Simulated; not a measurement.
# Charge state 0 of Pt_Si in SiC (F-43m)

One charge state (0) of a substitutional impurity in SiC (F-43m), run in a cell of 54 host atoms with 1 Si taken out and 1 Pt put in.

Method: plane-wave PAW DFT, r2SCAN; relaxation and single points of a defect supercell.

**1. Starting point**

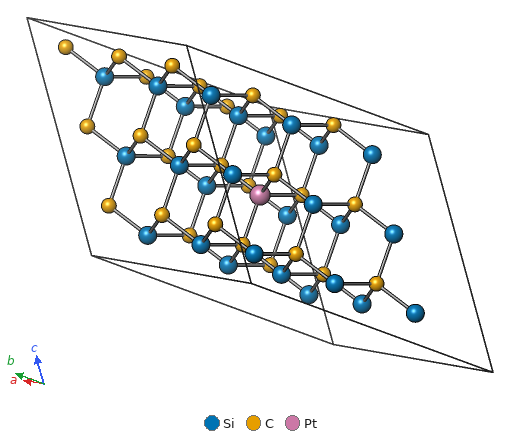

Start, viewed from a free direction; silicon blue, carbon orange, platinum pink.

The cell holds 54 atoms: 26 Si, 27 C and 1 Pt. Cell: a = 9.242 Å, b = 9.242 Å, c = 9.242 Å, α = 60.0°, β = 60.0°, γ = 60.0°. It derives from SiC (space group F-43m). Nearest the centre at fractional (0.333, 0.667, 0.667): Pt35 at 0.00 Å, C30 at 1.89 Å, C34 at 1.89 Å, C36 at 1.89 Å, C18 at 1.89 Å, Si25 at 3.08 Å, Si23 at 3.08 Å, Si13 at 3.08 Å.

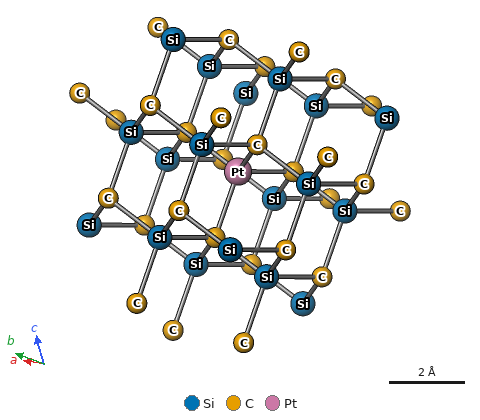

The atoms within 5 Å of the centre.

Known beforehand: the electronic dielectric constant, 7.06, and the static one, 10.43, computed on the host (DFPT, PBEsol, on the r2SCAN cell), and a cell off the functional's own equilibrium shifts the ionic part.

The cell's shortest repeat is 9.2 Å.

The total moment is held at 2 μB.

**2. Relaxing the atoms, r2SCAN**

Random displacements of about 0.05 Å break the site symmetry at the start, so that the relaxation can reach a distorted minimum if there is one. Forces are taken on a 2×2×2 shifted mesh. The moment is locked at 2 μB to get this spin state; other moments, where tried, are runs of their own.

Input file q0_M2.relax/input.yaml:

```yaml
crystal:
  lattice:
    - [0.0, 6.53488873, 6.53488873]
    - [6.53488873, 0.0, 6.53488873]
    - [6.53488873, 6.53488873, 0.0]
  atoms:
    - { symbol: Si, position: [0.0, 0.0, 0.0] }
    - { symbol: C, position: [0.08333333, 0.08333333, 0.08333333] }
    - { symbol: Si, position: [0.0, 0.0, 0.33333333] }
    - { symbol: C, position: [0.08333333, 0.08333333, 0.41666667] }
    - { symbol: Si, position: [0.0, 0.0, 0.66666667] }
    - { symbol: C, position: [0.08333333, 0.08333333, 0.75] }
    - { symbol: Si, position: [0.0, 0.33333333, 0.0] }
    - { symbol: C, position: [0.08333333, 0.41666667, 0.08333333] }
    - { symbol: Si, position: [0.0, 0.33333333, 0.33333333] }
    - { symbol: C, position: [0.08333333, 0.41666667, 0.41666667] }
    - { symbol: Si, position: [0.0, 0.33333333, 0.66666667] }
    - { symbol: C, position: [0.08333333, 0.41666667, 0.75] }
    - { symbol: Si, position: [0.0, 0.66666667, 0.0] }
    - { symbol: C, position: [0.08333333, 0.75, 0.08333333] }
    - { symbol: Si, position: [0.0, 0.66666667, 0.33333333] }
    - { symbol: C, position: [0.08333333, 0.75, 0.41666667] }
    - { symbol: Si, position: [0.0, 0.66666667, 0.66666667] }
    - { symbol: C, position: [0.08333333, 0.75, 0.75] }
    - { symbol: Si, position: [0.33333333, 0.0, 0.0] }
    - { symbol: C, position: [0.41666667, 0.08333333, 0.08333333] }
    - { symbol: Si, position: [0.33333333, 0.0, 0.33333333] }
    - { symbol: C, position: [0.41666667, 0.08333333, 0.41666667] }
    - { symbol: Si, position: [0.33333333, 0.0, 0.66666667] }
    - { symbol: C, position: [0.41666667, 0.08333333, 0.75] }
    - { symbol: Si, position: [0.33333333, 0.33333333, 0.0] }
    - { symbol: C, position: [0.41666667, 0.41666667, 0.08333333] }
    - { symbol: Si, position: [0.33333333, 0.33333333, 0.33333333] }
    - { symbol: C, position: [0.41666667, 0.41666667, 0.41666667] }
    - { symbol: Si, position: [0.33333333, 0.33333333, 0.66666667] }
    - { symbol: C, position: [0.41666667, 0.41666667, 0.75] }
    - { symbol: Si, position: [0.33333333, 0.66666667, 0.0] }
    - { symbol: C, position: [0.41666667, 0.75, 0.08333333] }
    - { symbol: Si, position: [0.33333333, 0.66666667, 0.33333333] }
    - { symbol: C, position: [0.41666667, 0.75, 0.41666667] }
    - { symbol: Pt, position: [0.33333333, 0.66666667, 0.66666667] }
    - { symbol: C, position: [0.41666667, 0.75, 0.75] }
    - { symbol: Si, position: [0.66666667, 0.0, 0.0] }
    - { symbol: C, position: [0.75, 0.08333333, 0.08333333] }
    - { symbol: Si, position: [0.66666667, 0.0, 0.33333333] }
    - { symbol: C, position: [0.75, 0.08333333, 0.41666667] }
    - { symbol: Si, position: [0.66666667, 0.0, 0.66666667] }
    - { symbol: C, position: [0.75, 0.08333333, 0.75] }
    - { symbol: Si, position: [0.66666667, 0.33333333, 0.0] }
    - { symbol: C, position: [0.75, 0.41666667, 0.08333333] }
    - { symbol: Si, position: [0.66666667, 0.33333333, 0.33333333] }
    - { symbol: C, position: [0.75, 0.41666667, 0.41666667] }
    - { symbol: Si, position: [0.66666667, 0.33333333, 0.66666667] }
    - { symbol: C, position: [0.75, 0.41666667, 0.75] }
    - { symbol: Si, position: [0.66666667, 0.66666667, 0.0] }
    - { symbol: C, position: [0.75, 0.75, 0.08333333] }
    - { symbol: Si, position: [0.66666667, 0.66666667, 0.33333333] }
    - { symbol: C, position: [0.75, 0.75, 0.41666667] }
    - { symbol: Si, position: [0.66666667, 0.66666667, 0.66666667] }
    - { symbol: C, position: [0.75, 0.75, 0.75] }
  host:
    repeats: [3, 3, 3]
    atoms:
      - { symbol: Si, position: [0.0, 0.0, 0.0] }
      - { symbol: C, position: [0.25, 0.25, 0.25] }
basis:
  ecutwfc: 500
  xc_grid: 2
hamiltonian:
  xc: r2scan
  pseudopotentials: { kind: paw, paw: { folder: soft_1 } }
kpoints:
  mp_grid: { grid: [2, 2, 2], shift: [0.5, 0.5, 0.5] }
magnetization:
  spin_polarized: true
  initial_magnetization: 2
  spin_locking: { lock_magnetization: hard }
scf:
  occupations: { method: fixed }
  max_iter: 100
output:
  forces: true
  charged_corrections:
    epsilon: 7.06
    static_epsilon: 10.43
    defect_position: [0.333333, 0.666667, 0.666667]
relax:
  f_tol: 0.02
  max_steps: 80
  random_displacement: { amplitude: 0.05, seed: 3931 }
checkpoint:
  write: "../q0_M2.relax.run"
  compress: false
  write_wavefunctions: true
  write_every: 100000
```

The run is started by

```bash
$ dft run input.yaml --threads 4 --pin off --max-ram 7536MiB --backend cpu --events-out ev --progress --plain --runs-dir out
```

Numbers of over 12 decimals in the logs are rounded to 6 here.

Log:

```text
[... repeated set-up lines and file paths are left out, and long positions are rounded to six places ...]
Warning: This run holds its total moment fixed (magnetization.spin_locking.lock_magnetization: hard) and mixes its density by anderson or broyden (scf.mixing.algorithm, typed or taken by auto). [...]
Engine: dft, aarch64-unknown-linux-gnu
Pseudopotentials: kind: paw
Pseudopotential: Si, paw, valence charge 4, recommended cutoff 500 eV (meta_gga), soft_1/Si.paw
Pseudopotential: C, paw, valence charge 4, recommended cutoff 500 eV (meta_gga), soft_1/C.paw
Pseudopotential: Pt, paw, valence charge 18, recommended cutoff 500 eV (meta_gga), soft_1/Pt.paw
Functional definition: r2SCAN
  parameter k0 = 0.174
  parameter k1 = 0.065
  parameter a1 = 4.9479
  exchange = r2scan_x(k0 = k0, k1 = k1, a1 = a1)
  correlation = r2scan_c
Crystal: 54 atoms, lattice volume = 558.142 Å³
Basis set: ecut = 500 eV, 14163 PW (Γ), exchange–correlation on 144×144×144 points (8 copies of the dense FFT grid, shifted against one another)
Bands: 170, of which v1, the nominal top of the filled ones, is band 115 counted from 1 (114 counted from 0)
Symmetry: 1 space group operations
k-points: 4 of 8 (time reversal used)
Non-local potential: Si, projectors of the file, l = 0: 2, l = 1: 2, l = 2: 1
Non-local potential: C, projectors of the file, l = 0: 2, l = 1: 2, l = 2: 1
Non-local potential: Pt, projectors of the file, l = 0: 3, l = 1: 2, l = 2: 2, l = 3: 1
PAW form: soft (Blöchl's): semilocal exchange-correlation on the pseudo side does not see the compensation charge
PAW frozen core: Si, regenerated for the run's functional (the file was generated under x = pbe(κ = 0.804, μ = 0.219515), c = pbe(β = 0.066725))
PAW frozen core: C, regenerated for the run's functional (the file was generated under x = pbe(κ = 0.804, μ = 0.219515), c = pbe(β = 0.066725))
PAW frozen core: Pt, regenerated for the run's functional (the file was generated under x = pbe(κ = 0.804, μ = 0.219515), c = pbe(β = 0.066725))
PAW one-centre angular grid: Si, 302 points (default); XC on 160 Gauss nodes
PAW one-centre angular grid: C, 302 points (default); XC on 219 of its mesh's 2255 points in the sphere
PAW one-centre angular grid: Pt, 590 points (default); XC on 160 Gauss nodes
Initial density: superposition of atomic densities (chi_scale 0.1, normalization cell)
Starting moments: Σ|m| = 2 μB on 54 of 54 sites
Initial wavefunctions: pseudopotential atomic-orbital guess
Functional: x = r2scan, c = r2scan; τ floored in thin density (d = 2e-4 eV/Å³)
SCF iter   1: F=—  HF=-35996.643272 eV  |F-HF|=—  |Δ(HF+E_count)|=         —  Δρ=7.75e-2 (↑7.38e-2 ↓7.75e-2)  dr2=1.66e2  dr2_τ=4.13e0  dr2_m=1.24e-1  M=2.000 μB ∫|m|=2.000 μB  β_m=1.20  ethr=3.10e-3  ⟨swp⟩=5.0  Hψ=4692  notcnv=0  defer=412
preconditioner: auto → Resta (q_TF=auto, 2.354 Å⁻¹)  ε∞=4.0  [insulator: Δε(μ)=0.047 eV  Ē_g=13.498 eV  n_scr=112 (ndim 8)  ℏωp=23.4 eV  f_vac=0.000  ε∞_Penn≈4.0]
spin=Collinear: Resta preconditioning applied to the charge; magnetization (m = ρ↑ − ρ↓) channel mixes plain (no charge-response kernel on spin).
SCF iter   2: F=—  HF=-35965.343446 eV  |F-HF|=—  |Δ(HF+E_count)|=    3.13e1  Δρ=4.24e-2 (↑4.24e-2 ↓4.18e-2)  dr2=4.67e1  dr2_τ=4.32e-1  dr2_m=1.36e-2  M=2.000 μB ∫|m|=2.054 μB  β_m=1.20  ethr=3.10e-3  ⟨swp⟩=3.0  Hψ=2407  notcnv=0  defer=418  κ⁻¹=1.0e0(r=1)
SCF iter   3: F=—  HF=-35956.815278 eV  |F-HF|=—  |Δ(HF+E_count)|=    8.53e0  Δρ=1.93e-2 (↑1.90e-2 ↓1.93e-2)  dr2=7.32e0  dr2_τ=4.82e-2  dr2_m=8.61e-3  M=2.000 μB ∫|m|=2.056 μB  β_m=1.20  ethr=3.10e-3  ⟨swp⟩=2.9  Hψ=2319  notcnv=0  defer=418  κ⁻¹=1.0e-1(r=2)
SCF iter   4: F=—  HF=-35956.915783 eV  |F-HF|=—  |Δ(HF+E_count)|=   1.01e-1  Δρ=1.05e-2 (↑1.05e-2 ↓1.04e-2)  dr2=1.43e0  dr2_τ=8.01e-3  dr2_m=9.24e-4  M=2.000 μB ∫|m|=2.052 μB  β_m=1.20  ethr=3.10e-3  ⟨swp⟩=3.0  Hψ=2269  notcnv=0  defer=418  κ⁻¹=8.3e-3(r=3)
SCF iter   5: F=—  HF=-35957.139029 eV  |F-HF|=—  |Δ(HF+E_count)|=   2.23e-1  Δρ=5.12e-3 (↑5.12e-3 ↓5.08e-3)  dr2=3.46e-1  dr2_τ=2.47e-3  dr2_m=1.98e-4  M=2.000 μB ∫|m|=2.052 μB  β_m=1.20  ethr=6.20e-4  ⟨swp⟩=2.0  Hψ=984  notcnv=0  defer=422  κ⁻¹=1.4e-3(r=4)
SCF iter   6: F=—  HF=-35957.191828 eV  |F-HF|=—  |Δ(HF+E_count)|=   5.28e-2  Δρ=8.47e-4 (↑8.00e-4 ↓8.47e-4)  dr2=9.04e-3  dr2_τ=1.45e-4  dr2_m=3.16e-4  M=2.000 μB ∫|m|=2.046 μB  β_m=1.20  ethr=1.50e-4  ⟨swp⟩=3.0  Hψ=1867  notcnv=0  defer=424  κ⁻¹=1.1e-4(r=5)
SCF iter   7: F=—  HF=-35957.194030 eV  |F-HF|=—  |Δ(HF+E_count)|=   2.20e-3  Δρ=5.62e-4 (↑5.61e-4 ↓5.62e-4)  dr2=3.89e-3  dr2_τ=3.45e-5  dr2_m=1.92e-5  M=2.000 μB ∫|m|=2.048 μB  β_m=1.20  ethr=3.93e-6  ⟨swp⟩=2.5  Hψ=1968  notcnv=0  defer=424  κ⁻¹=1.7e-5(r=6)
SCF iter   8: F=—  HF=-35957.195052 eV  |F-HF|=—  |Δ(HF+E_count)|=   1.02e-3  Δρ=2.62e-4 (↑2.60e-4 ↓2.62e-4)  dr2=7.35e-4  dr2_τ=1.29e-5  dr2_m=2.30e-5  M=2.000 μB ∫|m|=2.049 μB  β_m=1.20  ethr=1.69e-6  ⟨swp⟩=2.2  Hψ=1655  notcnv=0  defer=424  κ⁻¹=4.7e-6(r=7)
SCF iter   9: F=—  HF=-35957.195468 eV  |F-HF|=—  |Δ(HF+E_count)|=   4.16e-4  Δρ=9.01e-5 (↑9.01e-5 ↓8.87e-5)  dr2=1.30e-4  dr2_τ=9.37e-7  dr2_m=2.01e-6  M=2.000 μB ∫|m|=2.049 μB  β_m=1.20  ethr=3.20e-7  ⟨swp⟩=2.1  Hψ=1837  notcnv=0  defer=424  κ⁻¹=1.1e-6(r=8)
SCF iter  10: F=—  HF=-35957.195506 eV  |F-HF|=—  |Δ(HF+E_count)|=   3.83e-5  Δρ=4.35e-5 (↑3.42e-5 ↓4.35e-5)  dr2=2.42e-5  dr2_τ=3.19e-7  dr2_m=5.57e-7  M=2.000 μB ∫|m|=2.048 μB  β_m=1.20  ethr=5.67e-8  ⟨swp⟩=2.0  Hψ=1797  notcnv=0  defer=424  κ⁻¹=6.0e-7(r=8)
SCF iter  11: F=—  HF=-35957.195513 eV  |F-HF|=—  |Δ(HF+E_count)|=   6.71e-6  Δρ=1.68e-5 (↑1.68e-5 ↓1.63e-5)  dr2=4.43e-6  dr2_τ=5.92e-8  dr2_m=2.59e-7  M=2.000 μB ∫|m|=2.048 μB  β_m=1.20  ethr=4.35e-9  ⟨swp⟩=4.0  Hψ=3861  notcnv=0  κ⁻¹=6.6e-7(r=8)
SCF iter  12: F=-35957.195514 eV  HF=-35957.195514 eV  |F-HF|=3.77e-7  |Δ(HF+E_count)|=   1.33e-6  Δρ=1.00e-5 (↑1.00e-5 ↓9.32e-6)  dr2=1.55e-6  dr2_τ=1.36e-8  dr2_m=2.81e-8  M=2.000 μB ∫|m|=2.048 μB  ethr=1.93e-9  ⟨swp⟩=4.0  Hψ=3246  notcnv=0
SCF 1 converged in 12 iterations: F = -35957.195514 eV  dr2 = 1.55e-6
  greatest PAW one-centre occupation: 1.000 electrons in one spin orbital (limit 2), on the Pt atom at site 34 (counted from 0), in its partial waves of l = 0
relax step   1: F+E_penalty+E_count = -35957.19551383 eV  Δ(F+E_penalty+E_count) = +0.000e0 eV  max|allowed force component| = 3.158e0 eV/Å  Δτ_max = 0.0000 Å  (12 SCF iters, dr2 threshold 1.00e-5 eV, accepted)
[... the SCF cycles and remarks between the steps are left out from here to the last step ...]
[...]
relax step   7: F+E_penalty+E_count = -35959.87418077 eV  Δ(F+E_penalty+E_count) = -1.294e-5 eV  max|allowed force component| = 4.034e-3 eV/Å  Δτ_max = 0.0007 Å  (7 SCF iters, accepted)
relax step   8: F+E_penalty+E_count = -35959.87418725 eV  Δ(F+E_penalty+E_count) = -6.478e-6 eV  max|allowed force component| = 4.158e-3 eV/Å  Δτ_max = 0.0006 Å  (7 SCF iters, accepted)
relax step   9: F+E_penalty+E_count = -35959.87419448 eV  Δ(F+E_penalty+E_count) = -7.229e-6 eV  max|allowed force component| = 4.090e-3 eV/Å  Δτ_max = 0.0011 Å  (8 SCF iters, accepted)
SCF iter   1: F=—  HF=-35959.874449 eV  |F-HF|=—  |Δ(HF+E_count)|=         —  Δρ=5.82e-5 (↑5.82e-5 ↓2.92e-5)  dr2=3.79e-5  dr2_τ=7.85e-6  dr2_m=3.24e-6  M=2.000 μB ∫|m|=2.055 μB  β_m=1.20  ethr=1.66e-7  ⟨swp⟩=4.1  Hψ=2370  notcnv=0  defer=422
SCF iter   2: F=—  HF=-35959.874201 eV  |F-HF|=—  |Δ(HF+E_count)|=   2.48e-4  Δρ=4.87e-5 (↑4.87e-5 ↓2.72e-5)  dr2=3.21e-5  dr2_τ=1.72e-7  dr2_m=1.06e-6  M=2.000 μB ∫|m|=2.055 μB  β_m=1.20  ethr=1.65e-8  ⟨swp⟩=2.0  Hψ=2333  notcnv=0  defer=397  κ⁻¹=1.0e0(r=1)
SCF iter   3: F=—  HF=-35959.874199 eV  |F-HF|=—  |Δ(HF+E_count)|=   2.41e-6  Δρ=3.30e-5 (↑3.30e-5 ↓2.56e-5)  dr2=1.77e-5  dr2_τ=7.49e-8  dr2_m=1.29e-7  M=2.000 μB ∫|m|=2.055 μB  β_m=1.20  ethr=1.40e-8  ⟨swp⟩=2.0  Hψ=1871  notcnv=0  defer=397  κ⁻¹=2.9e-1(r=2)
SCF iter   4: F=—  HF=-35959.874196 eV  |F-HF|=—  |Δ(HF+E_count)|=   3.10e-6  Δρ=1.70e-5 (↑9.96e-6 ↓1.70e-5)  dr2=2.23e-6  dr2_τ=6.53e-8  dr2_m=3.12e-7  M=2.000 μB ∫|m|=2.055 μB  β_m=1.20  ethr=7.70e-9  ⟨swp⟩=2.0  Hψ=1883  notcnv=0  defer=397  κ⁻¹=3.4e-2(r=3)
SCF iter   5: F=—  HF=-35959.874198 eV  |F-HF|=—  |Δ(HF+E_count)|=   2.31e-6  Δρ=6.62e-6 (↑6.62e-6 ↓5.99e-6)  dr2=7.60e-7  dr2_τ=7.15e-9  dr2_m=3.14e-8  M=2.000 μB ∫|m|=2.055 μB  β_m=1.20  ethr=9.71e-10  ⟨swp⟩=2.1  Hψ=1884  notcnv=0  defer=397  κ⁻¹=4.4e-3(r=4)
SCF iter   6: F=—  HF=-35959.874198 eV  |F-HF|=—  |Δ(HF+E_count)|=   4.64e-8  Δρ=2.43e-6 (↑2.33e-6 ↓2.43e-6)  dr2=7.19e-8  dr2_τ=1.03e-9  dr2_m=4.85e-9  M=2.000 μB ∫|m|=2.055 μB  β_m=1.20  ethr=4.35e-11  ⟨swp⟩=3.0  Hψ=4781  notcnv=0  κ⁻¹=7.3e-4(r=5)
SCF iter   7: F=-35959.874198 eV  HF=-35959.874198 eV  |F-HF|=6.94e-9  |Δ(HF+E_count)|=   2.85e-8  Δρ=1.32e-6 (↑1.23e-6 ↓1.32e-6)  dr2=2.33e-8  dr2_τ=2.15e-10  dr2_m=4.85e-10  M=2.000 μB ∫|m|=2.055 μB  ethr=3.13e-11  ⟨swp⟩=4.0  Hψ=3700  notcnv=0
SCF 10 converged in 7 iterations: F = -35959.874198 eV  dr2 = 2.33e-8
relax step  10: F+E_penalty+E_count = -35959.87419828 eV  Δ(F+E_penalty+E_count) = -3.798e-6 eV  max|allowed force component| = 1.979e-3 eV/Å  Δτ_max = 0.0009 Å  (7 SCF iters, accepted)
NSCF: frozen V_eff on 4 k-points
the band table was solved once a step of the walk had ended and its energy, with any forces and stress, was formed, with the checks that follow a solve (7853 applications of the Hamiltonian). They found nothing against the state; [...]
iter 1 solved again at ethr=1.01e-11 eV; its pass at ethr=3.10e-3 eV (dr2=2.33e-8 eV) is discarded
SCF iter   1: F=—  HF=-35959.874198 eV  |F-HF|=—  |Δ(HF+E_count)|=         —  Δρ=1.32e-6 (↑1.23e-6 ↓1.32e-6)  dr2=2.33e-8  dr2_τ=2.15e-10  dr2_m=4.85e-10  M=2.000 μB ∫|m|=2.055 μB  β_m=1.20  ethr=1.01e-11  ⟨swp⟩=1.0  Hψ=3792  notcnv=0
SCF iter   2: F=-35959.874198 eV  HF=-35959.874198 eV  |F-HF|=5.09e-9  |Δ(HF+E_count)|=   5.60e-9  Δρ=9.36e-7 (↑9.36e-7 ↓9.30e-7)  dr2=1.31e-8  dr2_τ=1.00e-10  dr2_m=1.06e-10  M=2.000 μB ∫|m|=2.055 μB  ethr=1.01e-11  ⟨swp⟩=3.0  Hψ=2831  notcnv=0
SCF 11 converged in 2 iterations: F = -35959.874198 eV  dr2 = 1.31e-8
NSCF: frozen V_eff on 4 k-points
the band table was solved once a step of the walk had ended and its energy, with any forces and stress, was formed, with the checks that follow a solve (5016 applications of the Hamiltonian). They found nothing against the state; [...]
SCF converged after 2 iterations
Stability not checked: this state was not tested for a lower state beside it, because the mixer in use, unlike msr1, does not test its closes by its own steps (another_mixer; see scf.mixing.algorithm and scf.lower_state_search)
Magnetization: 2.0000 μB (116.0000 up, 114.0000 down)
Absolute magnetization: 2.0565 μB (∫|ρ↑−ρ↓|, with the PAW one-centre terms)
Spin contamination: 0.0072 ħ² per cell (⟨S²⟩ above its minimum at these occupations)
Per-site moments (μB) at R_I (Å): [(0.000259939, 0.777762), (0.000499405, 0.777966), (0.000346255, 0.777399), [... 51 left out ...]
Free energy (F): -35959.874198 eV
Harris-Foulkes:  -35959.874198 eV  (|F-HF|=5.09e-9)
Internal energy: -35959.874198 eV  (E = F + TS)
E sigma→0 (E₀):  -35959.874198 eV
Fermi energy:    11.117164 (↑ 11.269592, ↓ 9.564389) eV
--- Per-component energies (eV) ---
  E_band       = 362.297052
  E_kinetic    = 4171.192744
  E_local      = -5762.379097  (includes V_loc(G=0)·N_el)
  E_nonlocal   = 1376.055227
  E_hartree    = 2213.560910
  E_xc         = -2907.130076
  E_vxc        = -3430.987710  (∫ρ·V_xc dr)
  E_paw        = -25730.488283  (= ΣΔE_a)
  E_vpaw       = -584.642797  (= ΣTr[D̂ρ^β])
  E_aug_tail   = 0.001141  (compensation charges beyond the density's cutoff)
  E_vtau       = 165.935719  (kinetic-family band-sum trace: ∫τ·v_τ [+ j·A + Jᵃ·Aᵃ] dr)
  E_ewald      = -9317.798992
  E_core_change = -2.887772  (= ΣΔE_core)
  E_smearing   = -0.000000  (= −TS)
  E_closure    = 0.000000  (closes the sum)
  Σ components = -35959.874198   (vs F -35959.874198, Δ=0.00e0)
--- Forces (eV/Å), atoms counted from 1 ---
  atom   1  Si    -0.00012996    -0.00003837     0.00034292
  atom   2  C     -0.00026130     0.00013532     0.00001247
  [... 2 atoms left out ...]
  atom   5  Si     0.00008162     0.00011049    -0.00012257
  [... 7 atoms left out ...]
  atom  13  Si    -0.00033122    -0.00044177     0.00030612
  [... 4 atoms left out ...]
  atom  18  C      0.00029004     0.00047281    -0.00051770
  [... 4 atoms left out ...]
  atom  23  Si    -0.00002014    -0.00060917     0.00055108
  [... 6 atoms left out ...]
  atom  30  C     -0.00014468     0.00036872    -0.00066132
  atom  31  Si     0.00003296     0.00025609     0.00043138
  [... 2 atoms left out ...]
  atom  34  C     -0.00107102    -0.00053791     0.00114124
  atom  35  Pt     0.00188831     0.00203005     0.00105274
  atom  36  C     -0.00043682    -0.00048676    -0.00121506
  [... 16 atoms left out ...]
  atom  53  Si    -0.00015089     0.00022541     0.00065914
  [... 1 atom left out ...]
  max |Σ_I F_I| component: 4.91e-3 eV/Å
--- Band table (eV; the first three rows and the last of 8) ---
  k-point 0 ↑: bands = ["-90.9493", "-44.6012", "-44.5719", "-44.4917", [... 162 left out ...] "18.6870", "18.7539", "18.7618", "18.7711"]
  k-point 1 ↑: bands = ["-90.9493", "-44.6012", "-44.5719", "-44.4917", [... 162 left out ...] "18.4040", "18.4468", "18.5562", "18.6774"]
  [... further k-points left out ...]
--- Relaxed structure (10 steps of the walk, 9 accepted, 0 SCFs on fresh bases) ---
  F+E_penalty+E_count = -35959.87419828 eV   max|allowed force component| = 1.979e-3 eV/Å
  atoms:
    - { symbol: Si, position: [-0.000684, 0.000208, -9.132907937180152e-5] }
    - { symbol: C, position: [0.082641, 0.083597, 0.083326] }
    [... 2 atoms left out ...]
    - { symbol: Si, position: [-0.001632, 0.002630, 0.665984] }
    [... 7 atoms left out ...]
    - { symbol: Si, position: [-0.001819, 0.665892, 0.003010] }
    [... 4 atoms left out ...]
    - { symbol: C, position: [0.062176, 0.755111, 0.757174] }
    [... 4 atoms left out ...]
    - { symbol: Si, position: [0.332675, 0.002691, 0.666035] }
    [... 6 atoms left out ...]
    - { symbol: C, position: [0.420549, 0.396757, 0.757139] }
    - { symbol: Si, position: [0.332477, 0.667045, 0.001529] }
    [... 2 atoms left out ...]
    - { symbol: C, position: [0.422690, 0.757210, 0.395500] }
    - { symbol: Pt, position: [0.332411, 0.666979, 0.666887] }
    - { symbol: C, position: [0.423801, 0.758375, 0.757018] }
    [... 16 atoms left out ...]
    - { symbol: Si, position: [0.668121, 0.667241, 0.666031] }
    [... 1 atom left out ...]
```

The job ended after 8.9 min (4 threads of Arm Neoverse V2, shared host; peak memory 3.4 GiB; 34 min of CPU time).

[end of part 1 of 2]

[Logs are printed without paths, hosts, clocks, repeated set-up lines and the standing remarks that a program may print on its own settings, such as how far it seeks lower states.]

[Hosts, paths, dates, database ids (printed as entryN), source tags and the programs' standing remarks are cut or masked in the printed files.]

[A defect's name tells the site on which it was built; relaxed atoms can leave that site.]

[For some hosts the program warned that the k-mesh of the response run may be too coarse for force constants and the static dielectric constant; such warnings are not shown here.]
